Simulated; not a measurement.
# Formation energy of Y_Al in Al₂O₃

Y on an Al site (Y_Al) in Al₂O₃ (R3̄c), in a supercell of 80 atoms. The total energies were computed with HSE06. Formation energies are given with chemical potentials of the pure elements. For Al that is the Al-rich limit. Other conditions shift all charge states alike, by an amount that depends on the compounds of Y too. The solid line is the lowest formation energy, dotted lines continue each charge state, and the slope is the charge.

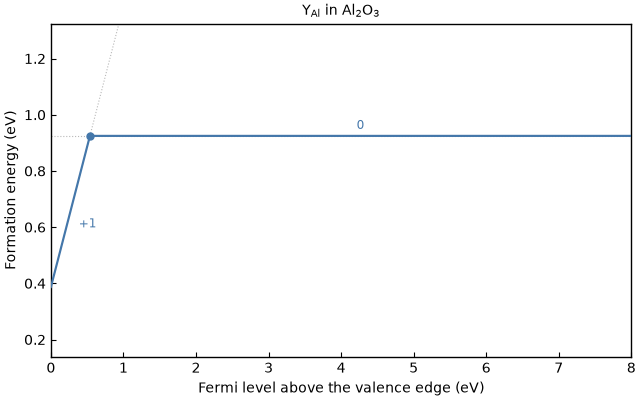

As the Fermi level rises through the gap, the lowest state goes +1 → 0. The transition level is ε(+1/0) = 0.54 eV above the valence edge.

Charge states from +1 to −1 were run. In charge state −1 carriers would sit in a band of the host, so it is left out. The corrections for finite cell size reach 0.48 eV. The gap is 8.00 eV in HSE06; for gaps this wide it too falls short as a rule. The chemical potential of Y is that of the pure element; where a compound with the host's elements holds it more firmly, the true limit is lower, which raises all these energies alike and leaves the levels alone.

Wall times in the study that this comes from, which may hold more runs than are used here, all on 8 threads of Arm Neoverse V1, shared host:

| run | level | formula | atoms | charge | k-mesh | cutoff | wall time |
| --- | --- | --- | --- | --- | --- | --- | --- |
| relaxation of atoms, from a saved state | HSE06, spin-polarised | YAl31O48 | 80 | -1 | 1×1×1 | 420 eV | 7.3 min |
| relaxation of atoms, from a saved state | HSE06 | YAl31O48 | 80 | 0 | 1×1×1 | 420 eV | 3.2 min |
| relaxation of atoms, from a saved state | HSE06, spin-polarised | YAl31O48 | 80 | +1 | 1×1×1 | 420 eV | 21 min |
| relaxation of atoms | HSE06 | Al2O3 | 10 | 0 | 2×2×2 | 420 eV | 3.4 s |
| SCF and fields at the nuclei, from a saved state | HSE06, spin-polarised | YAl31O48 | 80 | -1 | 1×1×1 | 420 eV | 5.2 min |
| SCF, from a saved state | HSE06 | YAl31O48 | 80 | 0 | 1×1×1 | 420 eV | 2.2 min |
| SCF and fields at the nuclei, from a saved state | HSE06, spin-polarised | YAl31O48 | 80 | +1 | 1×1×1 | 420 eV | 7.2 min |
| SCF and bands | HSE06 | Al2O3 | 10 | 0 | 2×2×2 | 420 eV | 12 min |
| place-levels (post-processing) | HSE06 | YAl31O48 | 80 | 0 | – | – | 0.24 s |

Each time is that of one step. Some steps read the files of earlier runs, which need not all be listed here.
